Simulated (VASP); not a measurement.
# A VASP study of MoSe2 (AM05): structure first, properties next, part 2 of 10

How well does AM05 reproduce what experiment finds for MoSe2? The cell is relaxed first, and properties follow on it. The start is a cell from a database of measured crystal structures.

VASP 6.6.1, plane waves and PAW; the level of theory is named at each step.

So far, gap on the k-mesh (eV): step 2 (full relaxation (AM05)) 1.22. The relaxed cell has a = 3.264, c = 13.643 Å (conventional setting).

The database entry behind the starting cell has ideal inner coordinates that were not refined, so it need not match the best structure at ambient conditions.

**3. Second relaxation**

Level of this step: AM05; plane waves and PAW (Mo_sv, Se) (VASP).

The basis stayed that of the start cell while the cell moved. A rerun from the cell reached resets it; the error of the finite cutoff stays.

INCAR reads:

```
SYSTEM = MoSe2
PREC = Accurate
ENCUT = 400
EDIFF = 1E-06
NELM = 100
ISMEAR = 0
SIGMA = 0.05
LREAL = .FALSE.
ALGO = Normal
GGA = AM
NBANDS = 32
LORBIT = 11
LWAVE = .FALSE.
LCHARG = .FALSE.
KPAR = 4
IBRION = 2
NSW = 60
ISIF = 3
EDIFFG = -0.01
```

POSCAR reads:

```
MoSe2
1.0
    3.2641051483      0.0000000000      0.0000000000
   -1.6320525742      2.8267979790      0.0000000000
    0.0000000000      0.0000000000     13.6432617769
Mo Se
2 4
Direct
    0.3333333333      0.6666666667      0.2500000000
    0.6666666667      0.3333333333      0.7500000000
    0.3333333333      0.6666666667      0.6281094965
    0.6666666667      0.3333333333      0.1281094965
    0.3333333333      0.6666666667      0.8718905035
    0.6666666667      0.3333333333      0.3718905035
```

KPOINTS reads:

```
Automatic mesh
0
Gamma
8 8 2
0 0 0
```

The projector-augmented-wave data sets are Mo_sv and Se (PBE family, release 64).

Started as:

```bash
$ mpirun -np 4 vasp_std
```

The program printed:

```text
[banner, memory and clock lines left out]
running    4 mpi-ranks, on    1 nodes
 distrk:  each k-point on    1 cores,    4 groups
 distr:  one band on    1 cores,    1 groups

 POSCAR found type information on POSCAR MoSe
 POSCAR found :  2 types and       6 ions
 [... a notice as in an earlier step ...]

 LDA part: xc-table for (Slater+PW92), standard interpolation
 POSCAR, INCAR and KPOINTS ok, starting setup
 FFT: planning ... GRIDC
 FFT: planning ... GRID_SOFT
 FFT: planning ... GRID
 WAVECAR not read
 entering main loop
       N       E                     dE             d eps       ncg     rms          rms(c)
DAV:   1     0.375667075281E+03    0.37567E+03   -0.25464E+04  1480   0.123E+03
DAV:   2    -0.234164427807E+02   -0.39908E+03   -0.38803E+03  1632   0.335E+02
DAV:   3    -0.433866763553E+02   -0.19970E+02   -0.19778E+02  1624   0.658E+01
DAV:   4    -0.437814032202E+02   -0.39473E+00   -0.39302E+00  1552   0.918E+00
DAV:   5    -0.437908574320E+02   -0.94542E-02   -0.94486E-02  1672   0.122E+00    0.271E+01
DAV:   6    -0.424219710246E+02    0.13689E+01   -0.12940E+01  1392   0.195E+01    0.749E+00
DAV:   7    -0.420875380578E+02    0.33443E+00   -0.83675E+00  1400   0.134E+01    0.695E+00
DAV:   8    -0.417180821210E+02    0.36946E+00   -0.13659E+00  1568   0.622E+00    0.175E+00
DAV:   9    -0.417195655938E+02   -0.14835E-02   -0.12894E-01  1592   0.172E+00    0.997E-01
DAV:  10    -0.417156884902E+02    0.38771E-02   -0.24926E-02  1584   0.960E-01    0.130E-01
DAV:  11    -0.417160131598E+02   -0.32467E-03   -0.11048E-03  1616   0.168E-01    0.514E-02
DAV:  12    -0.417160762915E+02   -0.63132E-04   -0.32273E-04  1528   0.102E-01    0.215E-02
DAV:  13    -0.417161168453E+02   -0.40554E-04   -0.75321E-05  1528   0.398E-02    0.157E-02
DAV:  14    -0.417161230727E+02   -0.62274E-05   -0.21853E-05  1456   0.220E-02    0.470E-03
DAV:  15    -0.417161232921E+02   -0.21938E-06   -0.70821E-07  1104   0.406E-03
   1 F= -.41716123E+02 E0= -.41716123E+02  d E =-.417161E+02
 curvature:   0.00 expect dE= 0.000E+00 dE for cont linesearch  0.000E+00
 trial: gam= 0.00000 g(F)=  0.465E-06 g(S)=  0.646E-04 ort = 0.000E+00 (trialstep = 0.100E+01)
 search vector abs. value=  0.651E-04
 bond charge predicted
       N       E                     dE             d eps       ncg     rms          rms(c)
DAV:   1    -0.417167924274E+02   -0.66935E-03   -0.14923E-02  1384   0.890E-01    0.224E-01
DAV:   2    -0.417163746067E+02    0.41782E-03   -0.50959E-03  1472   0.409E-01    0.911E-02
DAV:   3    -0.417161677944E+02    0.20681E-03   -0.11991E-03  1472   0.153E-01    0.339E-02
DAV:   4    -0.417161414156E+02    0.26379E-04   -0.13500E-04  1424   0.667E-02    0.116E-02
DAV:   5    -0.417161414045E+02    0.11138E-07   -0.13326E-05  1616   0.180E-02    0.128E-02
DAV:   6    -0.417161408251E+02    0.57941E-06   -0.34113E-06  1160   0.934E-03
   2 F= -.41716141E+02 E0= -.41716141E+02  d E =-.175329E-04
[... from here on, the cycles between the ionic steps are left out ...]
   3 F= -.41716147E+02 E0= -.41716147E+02  d E =-.234558E-04
   4 F= -.41716172E+02 E0= -.41716172E+02  d E =-.254275E-04
   5 F= -.41716244E+02 E0= -.41716244E+02  d E =-.969475E-04
   6 F= -.41716312E+02 E0= -.41716312E+02  d E =-.165107E-03
   7 F= -.41716345E+02 E0= -.41716345E+02  d E =-.326712E-04
   8 F= -.41716420E+02 E0= -.41716420E+02  d E =-.107786E-03
   9 F= -.41716470E+02 E0= -.41716470E+02  d E =-.158092E-03
  10 F= -.41716508E+02 E0= -.41716508E+02  d E =-.377316E-04
  11 F= -.41716597E+02 E0= -.41716597E+02  d E =-.126732E-03
  12 F= -.41716673E+02 E0= -.41716673E+02  d E =-.203307E-03
 curvature:  -8.27 expect dE=-0.346E-02 dE for cont linesearch -0.874E-07
 trial: gam= 0.46759 g(F)=  0.104E-03 g(S)=  0.315E-03 ort =-0.642E-05 (trialstep = 0.347E+00)
 search vector abs. value=  0.127E-02
 bond charge predicted
       N       E                     dE             d eps       ncg     rms          rms(c)
DAV:   1    -0.417181872006E+02   -0.15140E-02   -0.33611E-02  1320   0.132E+00    0.327E-01
DAV:   2    -0.417172587912E+02    0.92841E-03   -0.11254E-02  1416   0.614E-01    0.136E-01
DAV:   3    -0.417168062791E+02    0.45251E-03   -0.24963E-03  1424   0.220E-01    0.449E-02
DAV:   4    -0.417167561354E+02    0.50144E-04   -0.27998E-04  1336   0.958E-02    0.217E-02
DAV:   5    -0.417167569878E+02   -0.85238E-06   -0.27681E-05  1560   0.261E-02    0.204E-02
DAV:   6    -0.417167555932E+02    0.13946E-05   -0.92623E-06  1392   0.142E-02    0.287E-03
DAV:   7    -0.417167555996E+02   -0.63865E-08   -0.11372E-06   728   0.671E-03
  13 F= -.41716756E+02 E0= -.41716756E+02  d E =-.823453E-04
 trial-energy change:   -0.000082  1 .order   -0.000078   -0.000144   -0.000012
 step:   0.3730(harm=  0.3785)  dis= 0.00062  next Energy=   -41.716756 (dE=-0.828E-04)
 reached required accuracy - stopping structural energy minimisation
```

Wall time 2.7 min (4 MPI ranks of Intel Xeon Platinum 8375C at 2.90GHz (Ice Lake), shared host); peak memory 0.94 GiB; 11 min of CPU time.

Parts of OUTCAR (step 3):

```text
  LATTYP: Found a hexagonal cell.
 ALAT       =     3.2641051483
 C/A-ratio  =     4.1797862376

 Found     20 irreducible k-points:

   dimension x,y,z NGX =    24 NGY =   24 NGZ =   90
   dimension x,y,z NGXF=    48 NGYF=   48 NGZF=  180

   ENCUT  =  400.0 eV  29.40 Ry    5.42 a.u.   5.32  5.32 22.25*2*pi/ulx,y,z

   NELECT =      52.0000    total number of electrons

 E-fermi :   5.8679

 k-point     1 :       0.0000    0.0000    0.0000
  band No.  band energies     occupation
    ...
     22       4.3129      2.00000
     23       4.3129      2.00000
     24       4.4320      2.00000
     25       4.7109      2.00000
     26       5.5601      2.00000
     27       8.4037      0.00000
     28       8.4037      0.00000
     29       8.4321      0.00000
     30       8.4321      0.00000
     31       8.6430      0.00000
    ...

 k-point     2 :       0.1250    0.0000    0.0000
  band No.  band energies     occupation
    ...
     22       3.9736      2.00000
     23       4.2827      2.00000
     24       4.7345      2.00000
     25       4.8964      2.00000
     26       5.3160      2.00000
     27       7.7827      0.00000
     28       7.9092      0.00000
     29       8.0357      0.00000
     30       8.0840      0.00000
     31       8.3076      0.00000
    ...

  Total       -0.0384736     -0.0384736      0.0367493      0.0000000      0.0000000     -0.0000000
  in kB       -0.4849162     -0.4849162      0.4631838      0.0000000      0.0000000     -0.0000000
  external PRESSURE =      -0.1688829 kB  Pullay stress =       0.0000000 kB

  energy-cutoff  :      400.00
  volume of cell :      127.12
      direct lattice vectors                 reciprocal lattice vectors
     3.264991525 -0.000000000  0.000000000     0.306279509  0.176830557  0.000000000
    -1.632495762  2.827565603  0.000000000     0.000000000  0.353661114  0.000000000
    -0.000000000 -0.000000000 13.769306255    -0.000000000 -0.000000000  0.072625300

 POSITION                                       TOTAL-FORCE (eV/Angst)
 -----------------------------------------------------------------------------------
     -0.00000      1.88504      3.44233         0.000000      0.000000      0.000000
      1.63250      0.94252     10.32698        -0.000000     -0.000000      0.000000
     -0.00000      1.88504      8.66443        -0.000000     -0.000000     -0.001748
      1.63250      0.94252      1.77978         0.000000      0.000000     -0.001748
     -0.00000      1.88504     11.98953        -0.000000     -0.000000      0.001748
      1.63250      0.94252      5.10488        -0.000000     -0.000000      0.001748
 -----------------------------------------------------------------------------------
    total drift:                                0.000000     -0.000000      0.000000

  FREE ENERGIE OF THE ION-ELECTRON SYSTEM (eV)
  ---------------------------------------------------
  free  energy   TOTEN  =       -41.7167555996 eV

  energy  without entropy=      -41.7167555996  energy(sigma->0) =      -41.71675560

 total charge
# of ion       s       p       d       tot
------------------------------------------
    1        2.280   6.195   3.980  12.456
    2        2.280   6.195   3.980  12.456
    3        1.478   2.331   0.066   3.875
    4        1.478   2.331   0.066   3.875
    5        1.478   2.331   0.066   3.875
    6        1.478   2.331   0.066   3.875
--------------------------------------------------
tot         10.472  21.714   8.226  40.412

[... 4 parts as in an earlier step ...]

[... 7 further parts left out ...]
```

Step by step:

```
step  energy less that of the first step (eV)  largest force (eV/Å)  pressure (GPa)  volume (Å³)
   1                                   0.0000                0.0016            0.05       125.89
   2                                   0.0000                0.0227           -0.05       126.00
   3                                   0.0000                0.0172           -0.03       125.97
   4                                   0.0000                0.0187           -0.03       126.00
   5                                  -0.0001                0.0231           -0.05       126.09
   6                                  -0.0002                0.0332           -0.06       126.27
   7                                  -0.0002                0.0299           -0.04       126.27
   8                                  -0.0003                0.0186            0.02       126.30
   9                                  -0.0003                0.0036            0.15       126.34
  10                                  -0.0004                0.0058            0.15       126.40
  11                                  -0.0005                0.0113            0.14       126.58
  12                                  -0.0005                0.0232            0.12       126.94
  13                                  -0.0006                0.0017           -0.02       127.12
```

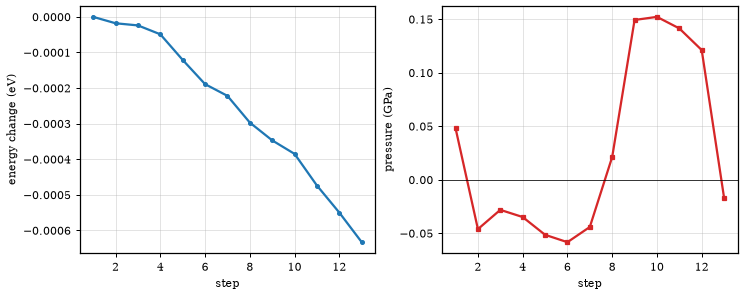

Energy and pressure along the relaxation.

```
conventional cell, symmetrised  before   after  change
                         a (Å)   3.264   3.265  +0.0 %
                         b (Å)   3.264   3.265  +0.0 %
                         c (Å)  13.643  13.769  +0.9 %
              volume (Å³/atom)   20.98   21.19  +1.0 %
```

The atoms that moved most (Å, as changes of fractional coordinates times the final cell):

```
atom     dx     dy      dz  length
 Se6  0.000  0.000  -0.016   0.016
 Se4  0.000  0.000   0.016   0.016
 Se5  0.000  0.000  -0.016   0.016
 Se3  0.000  0.000   0.016   0.016
```

The relaxed structure:

```cif
data_structure
_symmetry_space_group_name_H-M 'P 1'
_symmetry_Int_Tables_number 1
_cell_length_a 3.2650
_cell_length_b 3.2650
_cell_length_c 13.7693
_cell_angle_alpha 90.000
_cell_angle_beta 90.000
_cell_angle_gamma 120.000
_cell_volume 127.12
loop_
_atom_site_label
_atom_site_type_symbol
_atom_site_fract_x
_atom_site_fract_y
_atom_site_fract_z
_atom_site_occupancy
Mo1 Mo 0.33333 0.66667 0.25000 1
Mo2 Mo 0.66667 0.33333 0.75000 1
Se3 Se 0.33333 0.66667 0.62926 1
Se4 Se 0.66667 0.33333 0.12926 1
Se5 Se 0.33333 0.66667 0.87074 1
Se6 Se 0.66667 0.33333 0.37074 1
```

This step gave:

```
free energy (TOTEN)             : -41.72 eV
Fermi energy                    : 5.868 eV
pressure                        : -0.01689 GPa
SCF cycles over all ionic steps : 82
gap on the k-mesh               : 1.263 eV
least direct gap on the k-mesh  : 1.762 eV
```

It ends with a largest force of 0.002 eV/Å and a pressure of -0.02 GPa.

**4. Single point with fields (AM05)**

The relaxed cell gets a fresh self-consistent run, on a basis set for its own volume, to fix the density and to check the remaining stress.

Changes to INCAR since step 3:

```diff
@@ -13,7 +13,5 @@
 LWAVE = .FALSE.
-LCHARG = .FALSE.
-KPAR = 4
-IBRION = 2
-NSW = 60
-ISIF = 3
-EDIFFG = -0.01
+LCHARG = .TRUE.
+ISIF = 2
+LELF = .TRUE.
+LVHAR = .TRUE.
```

POSCAR reads:

```
MoSe2
1.0
    3.2649915246      0.0000000000      0.0000000000
   -1.6324957624      2.8275656034      0.0000000000
    0.0000000000      0.0000000000     13.7693062551
Mo Se
2 4
Direct
    0.3333333333      0.6666666667      0.2500000000
    0.6666666667      0.3333333333      0.7500000000
    0.3333333333      0.6666666667      0.6292567208
    0.6666666667      0.3333333333      0.1292567208
    0.3333333333      0.6666666667      0.8707432792
    0.6666666667      0.3333333333      0.3707432792
```

KPOINTS is that of step 3.

Started as:

```bash
$ mpirun -np 4 vasp_std
```

The program printed:

```text
[banner, memory and clock lines left out]
running    4 mpi-ranks, on    1 nodes
 distrk:  each k-point on    4 cores,    1 groups
 distr:  one band on    1 cores,    4 groups

 POSCAR found type information on POSCAR MoSe
 POSCAR found :  2 types and       6 ions
 [... a notice as in an earlier step ...]

 LDA part: xc-table for (Slater+PW92), standard interpolation
 POSCAR, INCAR and KPOINTS ok, starting setup
 FFT: planning ... GRIDC
 FFT: planning ... GRID_SOFT
 FFT: planning ... GRID
 WAVECAR not read
 entering main loop
       N       E                     dE             d eps       ncg     rms          rms(c)
DAV:   1     0.363268381168E+03    0.36327E+03   -0.25597E+04  1496   0.122E+03
DAV:   2    -0.242971223070E+02   -0.38757E+03   -0.37772E+03  1600   0.331E+02
DAV:   3    -0.434165818820E+02   -0.19119E+02   -0.18959E+02  1608   0.651E+01
DAV:   4    -0.437897439217E+02   -0.37316E+00   -0.37173E+00  1568   0.880E+00
DAV:   5    -0.437981897948E+02   -0.84459E-02   -0.84409E-02  1640   0.116E+00    0.271E+01
DAV:   6    -0.424271458918E+02    0.13710E+01   -0.12976E+01  1400   0.195E+01    0.748E+00
DAV:   7    -0.420888308518E+02    0.33832E+00   -0.83735E+00  1416   0.134E+01    0.695E+00
DAV:   8    -0.417211420682E+02    0.36769E+00   -0.13576E+00  1552   0.621E+00    0.174E+00
DAV:   9    -0.417222887520E+02   -0.11467E-02   -0.12808E-01  1624   0.172E+00    0.992E-01
DAV:  10    -0.417185247323E+02    0.37640E-02   -0.24752E-02  1536   0.960E-01    0.130E-01
DAV:  11    -0.417188653647E+02   -0.34063E-03   -0.11734E-03  1664   0.169E-01    0.514E-02
DAV:  12    -0.417189391991E+02   -0.73834E-04   -0.33979E-04  1576   0.104E-01    0.221E-02
DAV:  13    -0.417189827067E+02   -0.43508E-04   -0.83465E-05  1472   0.414E-02    0.159E-02
DAV:  14    -0.417189898752E+02   -0.71685E-05   -0.23369E-05  1480   0.224E-02    0.476E-03
DAV:  15    -0.417189901027E+02   -0.22754E-06   -0.56177E-07  1064   0.370E-03
   1 F= -.41718990E+02 E0= -.41718990E+02  d E =-.628146E-26
```

Wall time 25 s (4 MPI ranks); peak memory 0.57 GiB; 92 s of CPU time.

From OUTCAR (step 4):

```text
  LATTYP: Found a hexagonal cell.
 ALAT       =     3.2649915246
 C/A-ratio  =     4.2172563547

 Found     20 irreducible k-points:

   ENCUT  =  400.0 eV  29.40 Ry    5.42 a.u.   5.32  5.32 22.45*2*pi/ulx,y,z

   NELECT =      52.0000    total number of electrons

 E-fermi :   5.9204

 k-point     1 :       0.0000    0.0000    0.0000
  band No.  band energies     occupation
    ...
     22       4.3129      2.00000
     23       4.3129      2.00000
     24       4.4319      2.00000
     25       4.7111      2.00000
     26       5.5602      2.00000
     27       8.4037      0.00000
     28       8.4037      0.00000
     29       8.4321      0.00000
     30       8.4321      0.00000
     31       8.6432      0.00000
    ...

 k-point     2 :       0.1250    0.0000    0.0000
  band No.  band energies     occupation
    ...
     22       3.9736      2.00000
     23       4.2826      2.00000
     24       4.7346      2.00000
     25       4.8963      2.00000
     26       5.3160      2.00000
     27       7.7826      0.00000
     28       7.9091      0.00000
     29       8.0357      0.00000
     30       8.0840      0.00000
     31       8.3075      0.00000
    ...

  Total       -0.0391613     -0.0391613      0.0493646      0.0000000     -0.0000000      0.0000000
  in kB       -0.4935841     -0.4935841      0.6221844      0.0000000     -0.0000000      0.0000000
  external PRESSURE =      -0.1216613 kB  Pullay stress =       0.0000000 kB

  energy-cutoff  :      400.00
  volume of cell :      127.12
      direct lattice vectors                 reciprocal lattice vectors
     3.264991525  0.000000000  0.000000000     0.306279509  0.176830557  0.000000000
    -1.632495762  2.827565603  0.000000000     0.000000000  0.353661114  0.000000000
     0.000000000  0.000000000 13.769306255     0.000000000  0.000000000  0.072625300

 POSITION                                       TOTAL-FORCE (eV/Angst)
 -----------------------------------------------------------------------------------
     -0.00000      1.88504      3.44233         0.000000     -0.000000      0.000000
      1.63250      0.94252     10.32698        -0.000000      0.000000      0.000000
     -0.00000      1.88504      8.66443         0.000000     -0.000000     -0.002084
      1.63250      0.94252      1.77978         0.000000      0.000000     -0.002084
     -0.00000      1.88504     11.98953         0.000000     -0.000000      0.002084
      1.63250      0.94252      5.10488        -0.000000      0.000000      0.002084
 -----------------------------------------------------------------------------------
    total drift:                               -0.000000      0.000000     -0.000000

  FREE ENERGIE OF THE ION-ELECTRON SYSTEM (eV)
  ---------------------------------------------------
  free  energy   TOTEN  =       -41.7189901027 eV

  energy  without entropy=      -41.7189901027  energy(sigma->0) =      -41.71899010

 total charge
# of ion       s       p       d       tot
------------------------------------------
    1        2.280   6.195   3.980  12.456
    2        2.280   6.195   3.980  12.456
    3        1.478   2.331   0.066   3.875
    4        1.478   2.331   0.066   3.875
    5        1.478   2.331   0.066   3.875
    6        1.478   2.331   0.066   3.875
--------------------------------------------------
tot         10.472  21.715   8.225  40.412

[... 5 parts as in an earlier step ...]

[... 6 further parts left out ...]
```

Numbers from this step:

* SCF cycles: 15
* Fermi energy: 5.920 eV
* pressure: -0.01217 GPa

Valence electrons inside each PAW sphere by angular momentum. Sphere charges, by row:

```
atom  s (e)  p (e)  d (e)  tot (e)
 Mo1   2.28  6.195   3.98    12.46
 Mo2   2.28  6.195   3.98    12.46
 Se3  1.478  2.331  0.066    3.875
 Se4  1.478  2.331  0.066    3.875
 Se5  1.478  2.331  0.066    3.875
 Se6  1.478  2.331  0.066    3.875
```

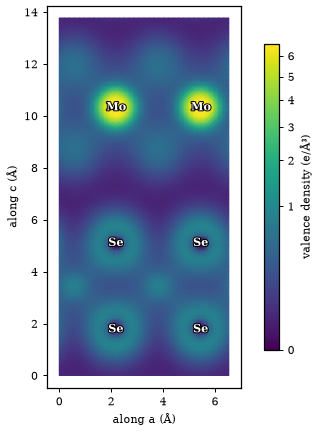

Valence density in the ac plane at fractional y = 0.333, with atoms of Mo and Se within 0.2 Å of it. It is the smooth field of the valence electrons, not physical close to the nuclei. The colour scale is stretched toward low values.

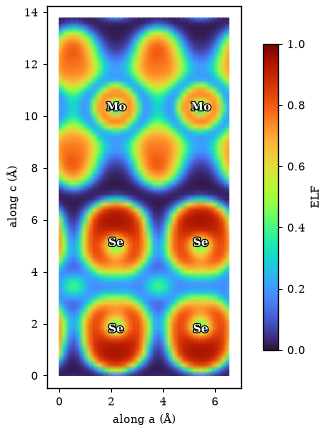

ELF in the ac plane at fractional y = 0.333, with atoms of Mo and Se within 0.2 Å of it. It is the smooth field of the valence electrons, not physical close to the nuclei.

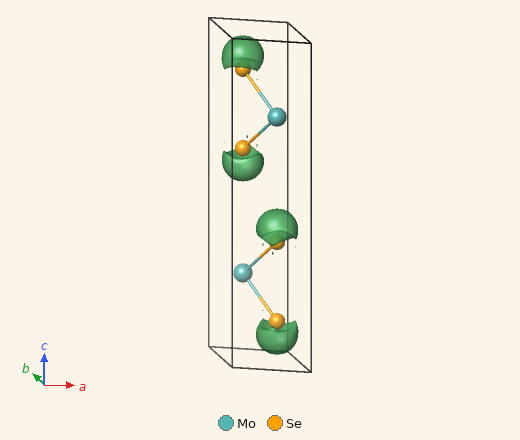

Surface of ELF = 0.85.

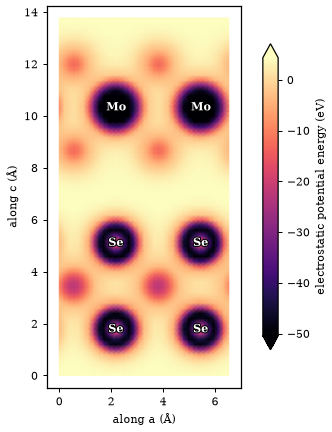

Electrostatic potential energy in the ac plane at fractional y = 0.333, with atoms of Mo and Se within 0.2 Å of it. With pseudopotentials it is smooth inside the atoms' cores, unlike the true potential.

In this run the pressure is -0.01 GPa, small enough to go on.

[end of part 2 of 10]

[Lines on the potential files, build, host, timing and source positions are cut from VASP's logs without a mark.]

[Logs are printed without paths, hosts, clocks, repeated set-up lines and the standing remarks that a program may print on its own settings, such as how far it seeks lower states.]

[Hosts, paths, dates, database ids (printed as entryN), source tags and the programs' standing remarks are cut or masked in the printed files.]

[A measured line is paired with the nearest computed mode of its activity, which favours agreement.]

[In band tables of VASP the shares of atoms and orbitals are scaled to a sum of 1 inside the atoms' spheres.]
